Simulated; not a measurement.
# Infrared lines of ZrS₂

ZrS₂ in the trigonal space group P3̄m1, with a = 3.596 Å and c = 5.653 Å. The modes were computed with LDA by linear response on a 2 × 2 × 2 mesh of wavevectors (a plane-wave cutoff of 420 eV and 10 × 10 × 6 k-points), at the computed lattice constants. Each line is drawn with a width of 6 cm⁻¹, chosen for the plot; the lines are those of transverse modes, and the longitudinal ones of polar modes lie higher.

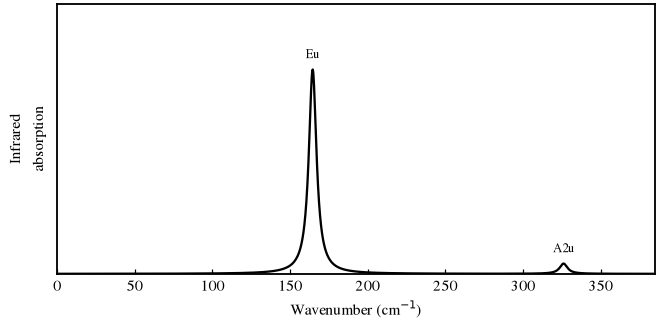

The primitive cell has three atoms, so there are 6 optical modes at the zone centre; they fall on four frequencies. In the infrared spectrum the Eu mode at 164.7 cm⁻¹ stands out.

Measured cost: 2.4 min on 4 threads of Arm Neoverse V1, shared host (DFPT phonons, LDA, ZrS2, 3 atoms, k-mesh 10×10×6, cutoff 420 eV, q-mesh 2×2×2).
